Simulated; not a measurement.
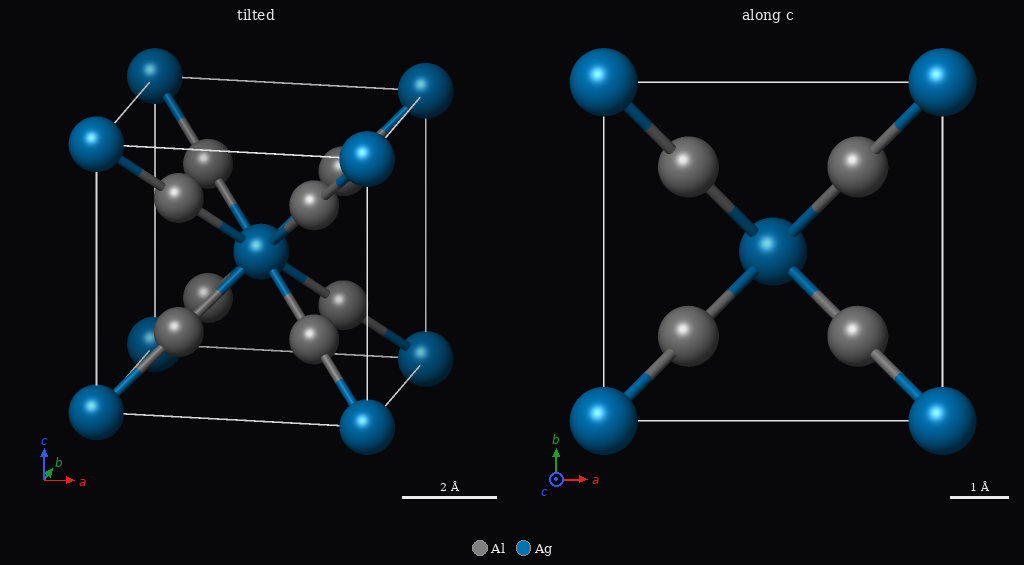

View slightly off an axis and along the c axis, drawn as a ball-and-stick model. One conventional unit cell is framed, with atoms on its boundary repeated. Cell: a = 5.93 Å, b = 5.93 Å, c = 5.93 Å, α = 90.00°, β = 90.00°, γ = 90.00°.

Starting structure: a structure type filled with these elements by a generator (whether the compound takes this form wasn't checked). Earlier steps of the study may have refined or changed the cell and positions. It was the input of a calculation with the program.

### Summary of the structure:

This is Al4Ag. It is body-centred cubic, space group Im-3m (No. 229). Atoms per cell: 10 (8 Al, 2 Ag). Al is surrounded by two Ag in a linear arrangement at about 2.6 Å. Each Ag is bonded to eight Al in a cubic arrangement at about 2.6 Å. The bonds build a three-dimensional framework.

Results below were computed with an electronic-structure code, DFT PBE, scalar-relativistic, plane waves, PAW; the settings were a kinetic-energy cutoff of 420 eV, k-points about 0.15 Å⁻¹ apart, Gaussian smearing of 0.1 eV, no spin polarisation.

### How large a gap does the method give, if there is one?

A metal: bands cross the Fermi level.

### Predict the Bader charges.

Al +0.64 e; Ag -2.55 e.

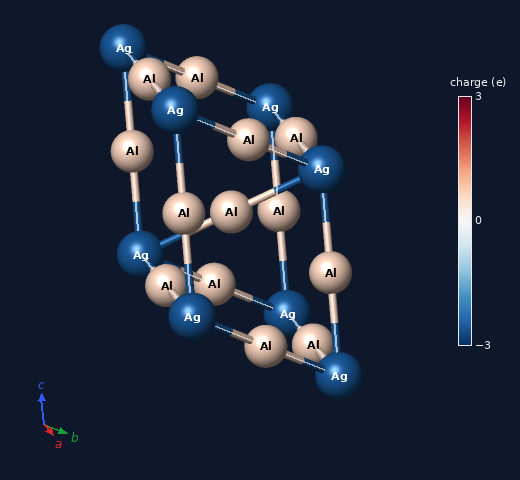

The atoms coloured by those charges. The run's cell of 5 atoms is drawn, so axes and origin can differ from the first picture.

### Does this geometry sit at a stationary point of the energy?

Yes. All forces vanish to within 0.01 eV/Å. The pressure is 0.0 GPa, close to zero.

Timing: the PBE single point behind this (5 atoms in its input) took 68 s on one thread of Intel Xeon Platinum 8559C (Emerald Rapids), with a peak memory of 0.52 GiB. Launch command: `dft run input.yaml --threads 1 --pin off --max-ram 2048MiB --backend cpu --events-out ev --progress --plain --runs-dir out`. The host was shared, so the time is rough. The program was a development build.
